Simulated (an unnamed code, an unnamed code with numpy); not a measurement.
# AlAs: gap shift against temperature, fitted and tested on a withheld row

System: AlAs, 1 Al and 1 As in the cell, space group F-43m. Cell as run: a = 4.003, b = 4.003, c = 4.003 Å, angles 60.0, 60.0, 60.0°, 2 atoms. From the study “Electron–phonon renormalisation of the gap of AlAs”.

Method: DFT PBE, scalar-relativistic, plane waves, PAW (unnamed code). Settings shared by all rows: cutoff 420 eV. Spin–orbit coupling is left out, which can shift and split bands of the heavier elements. The cell is held at the given size, where this functional leaves a pressure of 2.6 GPa; gaps, masses and elastic constants belong to that cell.

Zone-centre optical modes alone, quadratic order.

Results; the value marked ? is withheld:

```csv
temperature (K),gap shift (meV)
0,-13.2
100,-13.4
200,-15.3
300,?
400,-23.2
600,-32.5
800,-42.2
```

**Question.** Fit the rows given and predict the gap shift at temperature = 300 K.

**Law.** Each mode shifts a level in proportion to n + 1/2, with n its Bose–Einstein occupation. With one effective oscillator the shift is a straight line in n = 1/(exp(Θ/T) − 1); trying Θ in steps of 10 K on the rows given, the residuals are least at Θ = 520 K. In symbols, ΔE = c0 + c1 n, with gap shift in meV.

**Fit.** Least squares on 6 rows: the means are 0.379648 for n and -23.3 for the value; the sums about the means are Sxx = 1.00102 and Sxy = -26.5819. So c1 = Sxy/Sxx = -26.555 and c0 = -23.3 − c1 × 0.379648 = -13.219.

```csv
temperature (K),n,computed,fit,computed − fit
0,0,-13.2,-13.22,0.02
100,0.0055472,-13.4,-13.37,-0.03
200,0.080233,-15.3,-15.35,0.05
400,0.37463,-23.2,-23.17,-0.03
600,0.72518,-32.5,-32.48,-0.02
800,1.0923,-42.2,-42.23,0.03
```

With one oscillator the zero-point shift would be half of c1, -13.3 meV; the intercept gives -13.2 meV.

**Prediction.** At temperature = 300 K, n = 0.21462, so the law predicts -18.92 meV. The computed value is -18.9 meV, within one unit of its last digit of the prediction. The row lies between fitted rows, so this is an interpolation. The miss is of the size of the rounding of the printed values.

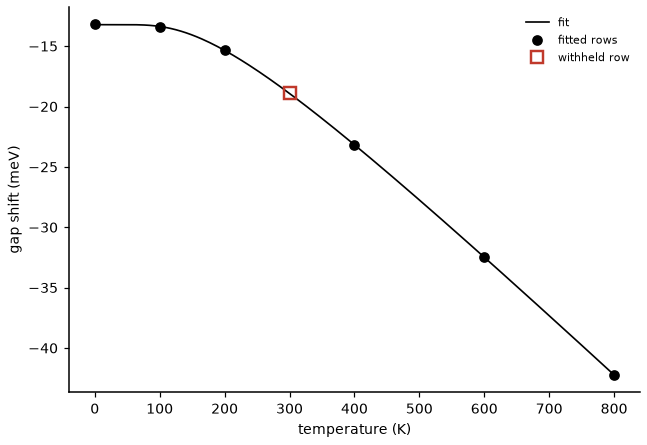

The rows, the fitted law and the withheld row.

Measured cost of this study's runs, whether or not they are used above (unnamed code, PBE, AlAs, 2 atoms, cutoff 420 eV), all on 8 threads of Arm Neoverse V2, shared host:

| run | k-mesh | dense mesh | runs | wall time |
| --- | --- | --- | --- | --- |
| SCF | 6×6×6 | – | 1 | 0.29 s |
| SCF | 8×8×8 | – | 1 | 0.44 s |
| SCF, dense-mesh levels and bands, from a saved state | 8×8×8 | 16×16×16 | 1 | 1.2 s |
| SCF and states at listed k-points, from a saved state | 8×8×8 | – | 2 | 0.43 to 1.4 s each |
| DFPT phonons | 8×8×8 | – | 1 | 7.5 s |
| SCF and states at listed k-points | 8×8×8 | – | 2 | 2.3 s each |

Each time is that of one step. Some steps read the files of earlier runs, which need not all be listed here.

[Launcher and loader lines and one remark on files are left out of these logs.]

[Logs are printed without paths, hosts, clocks, repeated set-up lines and the standing remarks that a program may print on its own settings, such as how far it seeks lower states.]

[Hosts, paths, dates, database ids (printed as entryN), source tags and the programs' standing remarks are cut or masked in the printed files.]
